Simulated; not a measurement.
# Bands of HfSeS along high-symmetry lines

A single layer of HfSeS with an oblique cell, 3.0 Å from its lowest to its highest nuclei, with a = 3.711 Å and b = 6.428 Å in the plane at 150.0°. These bands were taken from a PBE calculation by the program (a plane-wave cutoff of 420 eV and 12 × 12 × 1 k-points). Zero is the top of the valence band.

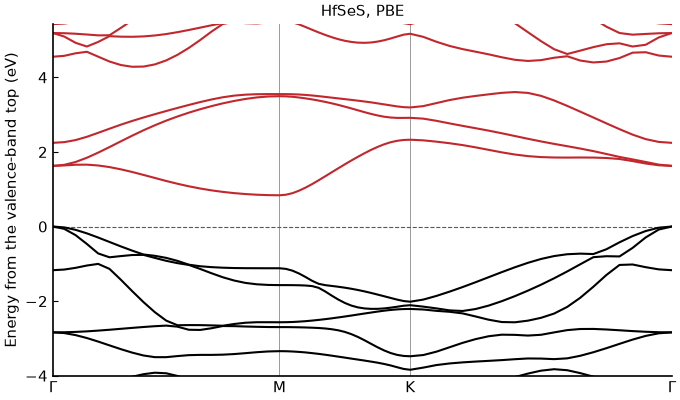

## Questions

1. Where on the path does the valence band peak?
2. Where does the lowest empty state lie?
3. Is the gap on this path direct, and how large is it?

## Answers

1. At Γ.
2. At M.
3. Indirect, 0.84 eV; the smallest vertical gap is 1.63 eV.

Spin–orbit coupling is left out.

Cost of the run (SCF and bands, PBE, HfSeS, 3 atoms, k-mesh 12×12×1, cutoff 420 eV): 14 s of wall time on 4 threads of Arm Neoverse V2, shared host.
